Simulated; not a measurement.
# How KI expands on heating

KI (space group Fm3̄m, No. 225), a = 6.784 Å. Computed with LDA phonons from Quantum ESPRESSO in the quasi-harmonic approximation.

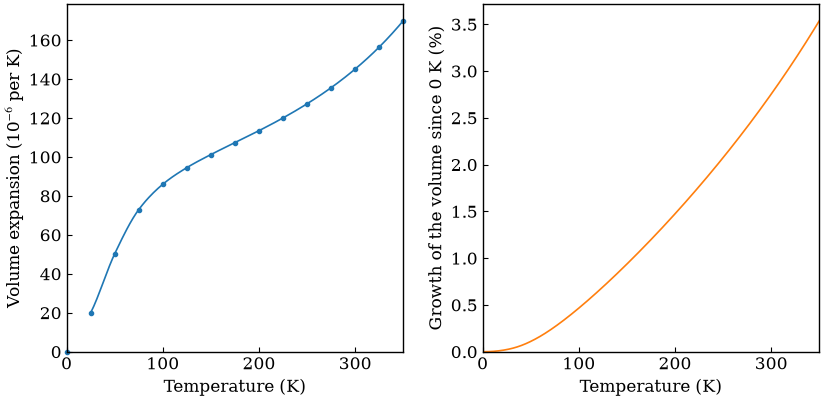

At 300 K the volume grows by 145.2 × 10⁻⁶ per kelvin, which is 48.4 × 10⁻⁶ for a length. From 0 to 350 K the volume grows by 3.54 % in all. These are quasi-harmonic values: phonons at several volumes, no other anharmonic effects.

Wall times in the study that this comes from, which may hold more runs than are used here (LDA, KI, cutoff 40 Ry), on shared hosts:

| program | run | atoms | k-mesh | supercell | hardware | runs | wall time |
| --- | --- | --- | --- | --- | --- | --- | --- |
| Quantum ESPRESSO's pw.x | SCF | 2 | 4×4×4 | – | 8 MPI ranks of Arm Neoverse N1 | 1 | 3.9 s |
| Quantum ESPRESSO's pw.x | cell relaxation | 2 | 6×6×6 | – | 8 MPI ranks of Arm Neoverse N1 | 1 | 44 s |
| Quantum ESPRESSO's pw.x | SCF | 2 | 8×8×8 | – | 8 MPI ranks of Arm Neoverse N1 | 6 | 11 to 19 s each |
| Quantum ESPRESSO's ph.x | phonons by linear response | 2 | 8×8×8 | – | 8 MPI ranks of Arm Neoverse N1 | 6 | 2.4 to 2.8 min each |
| Quantum ESPRESSO's pw.x | SCF | 16 in the unit cell | 2×2×2 | 2×2×2 | 4 MPI ranks of Arm Neoverse N1 | 7 | 7.2 to 10 min each |

Each time is that of one step. Some steps read the files of earlier runs, which need not all be listed here.

[This study's Quantum ESPRESSO runs used version 7.5.]
